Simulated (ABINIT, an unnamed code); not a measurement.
# Sr3AsN (Pm-3m): one start, several treatments of the self-energy

How much does the gap of Sr3AsN (Pm-3m) depend on the approximation to the self-energy?

Method: PBEsol and many-body steps on it, plane waves, in ABINIT 10.8.3.

## (1) Set-up

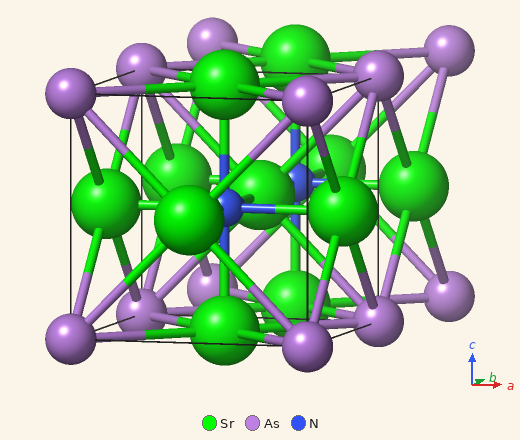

The starting structure, seen slightly off an axis (strontium green, arsenic purple, nitrogen blue). 1×2×1 cells are drawn. Some periodic images of atoms are drawn too.

The cell and positions are those that the Materials Project relaxed with its own functionals (PBE, PBE+U or r2SCAN), kept fixed.

## (2) Empty states on the mesh, 2×2×2 mesh, 267 bands

This step: ABINIT 10.8.3; DFT, PBEsol, plane waves, norm-conserving pseudopotentials.

The sums over transitions need many empty states on a uniform mesh; this step solves for them.

File run.abi:

```
acell 3*1.0 Angstrom
rprim 
  5.095669390000 0.000000000000 0.000000000000
  0.000000000000 5.095669390000 0.000000000000
  0.000000000000 0.000000000000 5.095669390000
ntypat 3
znucl 38 33 7
natom 5
typat 1 1 1 2 3
xred 
  0.000000000000 0.500000000000 0.500000000000
  0.500000000000 0.000000000000 0.500000000000
  0.500000000000 0.500000000000 0.000000000000
  0.000000000000 0.000000000000 0.000000000000
  0.500000000000 0.500000000000 0.500000000000
pp_dirpath "pseudos"
pseudos "Sr.upf, As.upf, N.upf"
ecut 44
ngkpt 2 2 2
nshiftk 1
shiftk 0 0 0
kptopt 1
chksymbreak 0
iscf -2
irdden 1
istwfk *1
nband 267
nbdbuf 24
tolwfr 1e-09
nstep 60
prtvol 0
indata_prefix "in"
outdata_prefix "out"
tmpdata_prefix "tmp"
```

Launch:

```console
$ OMP_NUM_THREADS=1 mpirun -n 4 abinit run.abi > log
```

Numbers of over 12 decimals in the logs are rounded to 6 here.

The program printed:

```text
.Version 10.8.3 of ABINIT. v10.8.2 released Aug 2026.

 Symmetries : space group Pm -3 m (#221); Bravais cP (primitive cubic)
[... echo of the input left out ...]
== DATASET  1 ==================================================================
-   mpi_nproc: 4, omp_nthreads: 1 (-1 if OMP is not activated)

--- !DatasetInfo
iteration_state: {dtset: 1, }
dimensions: {natom: 5, nkpt: 4, mband: 267, nsppol: 1, nspinor: 1, nspden: 1, mpw: 12533, }
cutoff_energies: {ecut:  44.0, pawecutdg:  -1.0, }
[...]
2.82459    2.82459    2.83108    2.83108    2.83108    2.86775    2.86775    2.86775
   2.87459    2.88066    2.88066    2.88066    2.89557    2.89557    2.91915    2.91915
   2.97184    3.03850    3.09040
 prteigrs : prtvol=0 or 1, do not print more k-points.

== END DATASET(S) ==============================================================
================================================================================

 -outvars: echo values of variables after computation  --------
            nband         267
             nkpt           4
          spgroup         221
 [... the other variables as echoed above ...]

 Calculation completed.
```

Wall time 3.5 min (4 MPI ranks of AMD EPYC 7R32 (Zen 2), shared host); peak memory 0.63 GiB.

This step gave:

| Item | Value |
| --- | --- |
| gap | 0.4030 eV |
| k of the valence top | 0, 0, 0 |
| k of the conduction bottom | 0, 0, 0 |
| least direct gap | 0.4030 eV |
| k points computed | 4 |
| lowest point of the top converged band, above the valence top | 69.5428 eV |

On this mesh the gap is 0.403 eV.

The density comes from a self-consistent run that is not shown.

## (3) Screening, 2×2×2 mesh, 116 bands, screening to 114.3 eV

The RPA dielectric matrix is built and inverted for each q.

This step: RPA screening on PBEsol, plane waves, norm-conserving pseudopotentials.

run.abi: that of step 2 with these lines changed.

```diff
@@ -23,10 +23,11 @@
 chksymbreak 0
-iscf -2
-irdden 1
 istwfk *1
-nband 267
-nbdbuf 24
-tolwfr 1e-09
-nstep 60
-prtvol 0
+occopt 1
+irdwfk 1
+optdriver 3
+nband 116
+ecuteps 4.2
+inclvkb 2
+awtr 1
+symchi 1
 indata_prefix "in"
```

The program printed:

```text
.Version 10.8.3 of ABINIT. v10.8.2 released Aug 2026.

 Symmetries : space group Pm -3 m (#221); Bravais cP (primitive cubic)
[... echo of the input left out ...]
== DATASET  1 ==================================================================
-   mpi_nproc: 4, omp_nthreads: 1 (-1 if OMP is not activated)

--- !DatasetInfo
iteration_state: {dtset: 1, }
dimensions: {natom: 5, nkpt: 4, mband: 116, nsppol: 1, nspinor: 1, nspden: 1, mpw: 12533, }
cutoff_energies: {ecut:  44.0, pawecutdg:  -1.0, }
electrons: {nelect:   5.80000000E+01, charge:   0.00000000E+00, occopt:   1.00000000E+00, tsmear:   1.00000000E-02, }

 SCREENING: Calculation of the susceptibility and dielectric matrices

 Based on a program developped by R.W. Godby, V. Olevano, G. Onida, and L. Reining.
 Incorporated in ABINIT by V. Olevano, G.-M. Rignanese, and M. Torrent.
.Using double precision arithmetic ; gwpc =  8

[... cell and pseudopotentials left out ...]
--------------------------------------------------------------------------------

 ==== K-mesh for the wavefunctions ====
 Number of points in the irreducible wedge :     4
[... list of points left out ...]
 Together with 48 symmetry operations and time-reversal symmetry
 yields     8 points in the full Brillouin Zone.

 ==== Q-mesh for the screening function ====
 Number of points in the irreducible wedge :     4
[... list of points left out ...]
 Together with 48 symmetry operations and time-reversal symmetry
 yields     8 points in the full Brillouin Zone.

 setmesh: FFT mesh size selected  =    40x   40x   40
          total number of points  =        64000

 vcoul_init : cutoff-mode = AUXILIARY_FUNCTION
 q-points for optical limit:   1
     1)      0.000010    0.000020    0.000030

- screening: taking advantage of time-reversal symmetry
- Maximum band index for partially occupied states nbvw = 29
- Remaining bands to be divided among processors   nbcw = 87
- Number of bands treated by each node ~21

 Number of electrons calculated from density =   58.0000; Expected =   58.0000
 average of density, n =  0.064957
 r_s =    1.5432
 omega_plasma =   24.5850 [eV]

 calculating chi0 at frequencies [eV] :
  1    0.000000E+00    0.000000E+00
  2    0.000000E+00    2.458496E+01

--------------------------------------------------------------------------------
  q-point number  1        q = ( 0.000000, 0.000000, 0.000000) [r.l.u.]
--------------------------------------------------------------------------------
[... chi0 elements left out ...]
 For q-point:  0.000010 0.000020 0.000030
  dielectric constant = 173.3966
  dielectric constant without local fields = 191.5514

  Average fulfillment of the sum rule on Im[epsilon] for q-point    1 :     48.11  [%]
[... wings left out ...]
  q-point number  2        q = ( 0.500000, 0.000000, 0.000000) [r.l.u.]
--------------------------------------------------------------------------------
[... chi0 elements left out ...]
  Average fulfillment of the sum rule on Im[epsilon] for q-point    2 :     54.01  [%]

 [... 2 further q-points ...]
```

It took 36 s on 4 MPI ranks; peak memory 1.7 GiB; 2.4 min of CPU time.

This step gave:

- ε∞ with local fields, on this mesh, along the program's q direction: 173.4
- the same without local fields: 191.6
- plasma frequency: 24.59 eV
- plane waves in the screening matrix: 365

Local fields lower ε∞ by 9 %. The value itself is an artefact of the mesh, where one narrow direct gap carries too much weight.

## (4) G0W0, Godby-Needs plasmon pole

The self-energy is evaluated for the states that the input lists, and the levels follow from it, in one-shot runs by the linearised quasiparticle equation.

This step: G0W0 on PBEsol, plane waves, norm-conserving pseudopotentials.

run.abi: that of step 3 with these lines changed.

```diff
@@ -26,8 +26,15 @@
 irdwfk 1
-optdriver 3
+optdriver 4
 nband 116
+gwcalctyp 0
+ecutsigx 44
+symsigma 1
+nkptgw 1
+kptgw 
+  0.0000000000 0.0000000000 0.0000000000
+bdgw 
+  27 32
 ecuteps 4.2
-inclvkb 2
-awtr 1
-symchi 1
+irdscr 1
+ppmodel 1
 indata_prefix "in"
```

The program printed:

```text
.Version 10.8.3 of ABINIT. v10.8.2 released Aug 2026.

 Symmetries : space group Pm -3 m (#221); Bravais cP (primitive cubic)
[... echo of the input left out ...]
== DATASET  1 ==================================================================
-   mpi_nproc: 4, omp_nthreads: 1 (-1 if OMP is not activated)

--- !DatasetInfo
iteration_state: {dtset: 1, }
dimensions: {natom: 5, nkpt: 4, mband: 116, nsppol: 1, nspinor: 1, nspden: 1, mpw: 12533, }
cutoff_energies: {ecut:  44.0, pawecutdg:  -1.0, }
electrons: {nelect:   5.80000000E+01, charge:   0.00000000E+00, occopt:   1.00000000E+00, tsmear:   1.00000000E-02, }

 SIGMA: Calculation of the GW corrections

 Based on a program developped by R.W. Godby, V. Olevano, G. Onida, and L. Reining.
 Incorporated in ABINIT by V. Olevano, G.-M. Rignanese, and M. Torrent.
.Using double precision arithmetic ; gwpc =  8

[... cell and pseudopotentials left out ...]
--------------------------------------------------------------------------------

 ==== K-mesh for the wavefunctions ====
 Number of points in the irreducible wedge :     4
[... list of points left out ...]
 Together with 48 symmetry operations and time-reversal symmetry
 yields     8 points in the full Brillouin Zone.

 ==== Q-mesh for screening function ====
 Number of points in the irreducible wedge :     4
[... list of points left out ...]
 Together with 48 symmetry operations and time-reversal symmetry
 yields     8 points in the full Brillouin Zone.

 vcoul_init : cutoff-mode = AUXILIARY_FUNCTION
 q-points for optical limit:   1
     1)      0.000010    0.000020    0.000030
 setmesh: FFT mesh size selected  =    60x   60x   60
          total number of points  =       216000

 Number of electrons calculated from density =   58.0000; Expected =   58.0000
 average of density, n =  0.064957
 r_s =    1.5432
 omega_plasma =   24.5850 [eV]

 === KS Band Gaps ===
  >>>> For spin  1
   Minimum direct gap =   0.4031 [eV], located at k-point      :   0.0000  0.0000  0.0000
   Fundamental gap    =   0.4031 [eV], Top of valence bands at :   0.0000  0.0000  0.0000
                                       Bottom of conduction at :   0.0000  0.0000  0.0000
 SIGMA fundamental parameters:
 PLASMON POLE MODEL  1
 number of plane-waves for SigmaX                12533
 number of plane-waves for SigmaC and W            365
 number of plane-waves for wavefunctions         12533
 number of bands                                   116
 number of independent spin polarizations            1
 number of spinorial components                      1
 number of k-points in IBZ                           4
 number of q-points in IBZ                           4
 number of symmetry operations                      48
 number of k-points in BZ                            8
 number of q-points in BZ                            8
 number of frequencies for dSigma/dE                 9
 frequency step for dSigma/dE [eV]                0.25
 number of omega for Sigma on real axis              0
 max omega for Sigma on real axis  [eV]           0.00
 zcut for avoiding poles [eV]                     0.10

 EPSILON^-1 parameters (SCR file):
 dimension of the eps^-1 matrix on file            365
 dimension of the eps^-1 matrix used               365
 number of plane-waves for wavefunctions         12533
 number of bands                                   116
 number of q-points in IBZ                           4
 number of frequencies                               2
 number of real frequencies                          1
 number of imag frequencies                          1

 matrix elements of self-energy operator (all in [eV])

 Perturbative Calculation

--- !SelfEnergy_ee
iteration_state: {dtset: 1, }
kpoint     : [   0.000,    0.000,    0.000, ]
spin       : 1
KS_gap     :    0.403
QP_gap     :    0.551
Delta_QP_KS:    0.148
data: !SigmaeeData |
     Band     E0 <VxcDFT>   SigX SigC(E0)      Z dSigC/dE  Sig(E)    E-E0       E
       27   6.452 -15.300 -18.259   3.462   0.750  -0.333 -14.923   0.377   6.829
       28   6.452 -15.300 -18.259   3.462   0.750  -0.333 -14.923   0.377   6.829
       29   6.452 -15.300 -18.259   3.462   0.750  -0.333 -14.923   0.377   6.829
       30   6.855  -9.771  -5.438  -3.678   0.802  -0.247  -9.245   0.525   7.380
       31   6.898  -8.375  -3.998  -3.809   0.807  -0.238  -7.916   0.459   7.357
       32   6.898  -8.375  -3.998  -3.809   0.807  -0.238  -7.916   0.459   7.357

== END DATASET(S) ==============================================================
================================================================================

 -outvars: echo values of variables after computation  --------
           etotal      0.0000000000E+00
            nband         116
             nkpt           4
          spgroup         221
 [... the other variables as echoed above ...]

 Calculation completed.
```

Elapsed: 11 s, on 4 MPI ranks; peak memory 1.3 GiB; 44 s of CPU time.

This step gave:

| Quantity | Value |
| --- | --- |
| G0W0 gap on the points computed | 0.5280 eV |
| starting gap on the mesh | 0.4030 eV |
| k of the valence top | 0, 0, 0 |
| k of the conduction bottom | 0, 0, 0 |
| Z at the valence top | 0.75 |
| Z at the conduction bottom | 0.807 |
| least direct G0W0 gap on the computed points | 0.5280 eV |

The gap on the mesh goes from 0.40 eV to 0.53 eV, a correction of +0.12 eV.

## (5) G0W0, Engel-Farid plasmon pole

run.abi: that of step 4 with these lines changed.

```diff
@@ -38,3 +38,3 @@
 irdscr 1
-ppmodel 1
+ppmodel 4
 indata_prefix "in"
```

The program printed:

```text
.Version 10.8.3 of ABINIT. v10.8.2 released Aug 2026.

 Symmetries : space group Pm -3 m (#221); Bravais cP (primitive cubic)
[... echo of the input left out ...]
== DATASET  1 ==================================================================
-   mpi_nproc: 4, omp_nthreads: 1 (-1 if OMP is not activated)

--- !DatasetInfo
iteration_state: {dtset: 1, }
dimensions: {natom: 5, nkpt: 4, mband: 116, nsppol: 1, nspinor: 1, nspden: 1, mpw: 12533, }
cutoff_energies: {ecut:  44.0, pawecutdg:  -1.0, }
electrons: {nelect:   5.80000000E+01, charge:   0.00000000E+00, occopt:   1.00000000E+00, tsmear:   1.00000000E-02, }

 SIGMA: Calculation of the GW corrections

 Based on a program developped by R.W. Godby, V. Olevano, G. Onida, and L. Reining.
 Incorporated in ABINIT by V. Olevano, G.-M. Rignanese, and M. Torrent.
.Using double precision arithmetic ; gwpc =  8

[... cell and pseudopotentials left out ...]
--------------------------------------------------------------------------------

 ==== K-mesh for the wavefunctions ====
 Number of points in the irreducible wedge :     4
[... list of points left out ...]
 Together with 48 symmetry operations and time-reversal symmetry
 yields     8 points in the full Brillouin Zone.

 ==== Q-mesh for screening function ====
 Number of points in the irreducible wedge :     4
[... list of points left out ...]
 Together with 48 symmetry operations and time-reversal symmetry
 yields     8 points in the full Brillouin Zone.

 vcoul_init : cutoff-mode = AUXILIARY_FUNCTION
 q-points for optical limit:   1
     1)      0.000010    0.000020    0.000030
 setmesh: FFT mesh size selected  =    60x   60x   60
          total number of points  =       216000

 Number of electrons calculated from density =   58.0000; Expected =   58.0000
[...]
number of k-points in BZ                            8
 number of q-points in BZ                            8
 number of frequencies for dSigma/dE                 9
 frequency step for dSigma/dE [eV]                0.25
 number of omega for Sigma on real axis              0
 max omega for Sigma on real axis  [eV]           0.00
 zcut for avoiding poles [eV]                     0.10

 EPSILON^-1 parameters (SCR file):
 dimension of the eps^-1 matrix on file            365
 dimension of the eps^-1 matrix used               365
 number of plane-waves for wavefunctions         12533
 number of bands                                   116
 number of q-points in IBZ                           4
 number of frequencies                               2
 number of real frequencies                          1
 number of imag frequencies                          1

 matrix elements of self-energy operator (all in [eV])

 Perturbative Calculation

--- !SelfEnergy_ee
iteration_state: {dtset: 1, }
kpoint     : [   0.000,    0.000,    0.000, ]
spin       : 1
KS_gap     :    0.403
QP_gap     :    0.500
Delta_QP_KS:    0.097
data: !SigmaeeData |
     Band     E0 <VxcDFT>   SigX SigC(E0)      Z dSigC/dE  Sig(E)    E-E0       E
       27   6.452 -15.300 -18.259   3.379   0.761  -0.314 -14.981   0.320   6.772
       28   6.452 -15.300 -18.259   3.379   0.761  -0.314 -14.981   0.320   6.772
       29   6.452 -15.300 -18.259   3.379   0.761  -0.314 -14.981   0.320   6.772
       30   6.855  -9.771  -5.438  -3.813   0.802  -0.247  -9.354   0.417   7.272
       31   6.898  -8.375  -3.998  -3.864   0.805  -0.243  -7.962   0.413   7.311
       32   6.898  -8.375  -3.998  -3.864   0.805  -0.243  -7.962   0.413   7.311

== END DATASET(S) ==============================================================
================================================================================

 -outvars: echo values of variables after computation  --------
           etotal      0.0000000000E+00
            nband         116
             nkpt           4
          spgroup         221
 [... the other variables as echoed above ...]

 Calculation completed.
```

The job ended after 9.2 s (4 MPI ranks; peak memory 1.4 GiB; 36 s of CPU time).

This step gave:

```
G0W0 gap on the points computed              : 0.5 eV
starting gap on the mesh                     : 0.4030 eV
k of the valence top                         : 0, 0, 0
k of the conduction bottom                   : 0, 0, 0
Z at the valence top                         : 0.761
Z at the conduction bottom                   : 0.802
least direct G0W0 gap on the computed points : 0.5 eV
```

Against G0W0 in ABINIT (2×2×2 mesh, 116 bands, screening to 114.3 eV, Godby-Needs plasmon pole), the gap moves by −0.028 eV.

[end of part 1 of 2]

[Paths, hosts, dates, memory and timing lines, banners, echoed tables and standing remarks are left out of the program output.]

[Logs are printed without paths, hosts, clocks, repeated set-up lines and the standing remarks that a program may print on its own settings, such as how far it seeks lower states.]

[Runs of the session that timed out or met a known fault of the program may be left out.]

[Hosts, paths, dates, database ids (printed as entryN), source tags and the programs' standing remarks are cut or masked in the printed files.]

[G0W0 gaps are taken among the corrected bands and points alone; a level outside them can change the order at an edge.]

[Where the unnamed code stands beside ABINIT at settings called matched, ABINIT's density can come from a denser mesh and the files from another edition; pairs whose starting gaps differed by over 0.03 eV were left out, so agreement reads better than it is.]
